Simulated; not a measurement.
# I on the S site in CdS: how the atoms around it move

I on the S site in CdS, a crystal with space group P6₃mc: charge state +1, in a supercell of 72 atoms. The atoms were relaxed with r²SCAN.

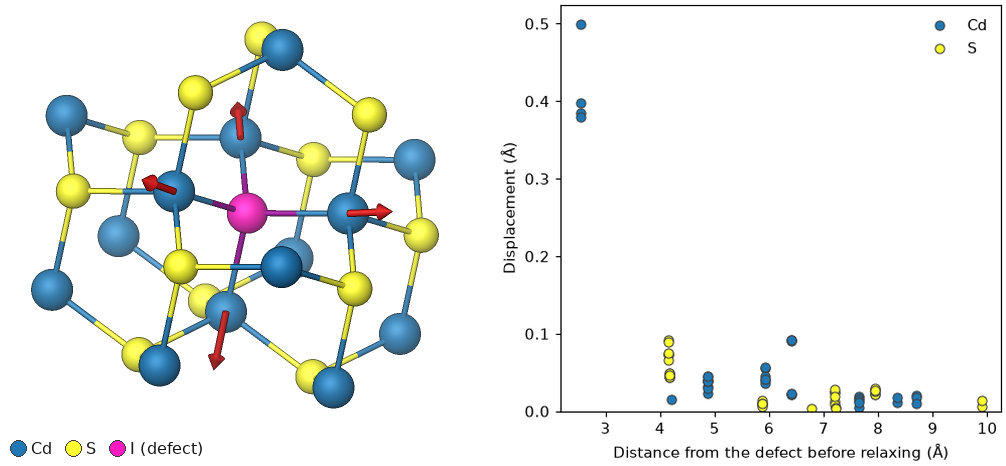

Left: the surroundings of the defect before relaxing, with arrows 3 times as long as the displacements. Right: how far each other atom moves.

The nearest neighbours of the I atom are four Cd. Their distance from it grows from 2.55 to 2.96 Å on average. They don't all do so alike: afterwards they lie between 2.94 and 3.00 Å away. The largest displacement of another atom is 0.50 Å; beyond 6.2 Å, half the shortest distance between a defect and its periodic image, no atom moves by more than 0.10 Å.

Run time: 10 s on 1 × NVIDIA GB200 (shared by up to 2 runs) with 32 threads of Arm Neoverse V2, shared host (relaxation of atoms, r2SCAN, Cd36S35I, 72 atoms, charge +1, k-mesh 1×1×1, cutoff 500 eV).
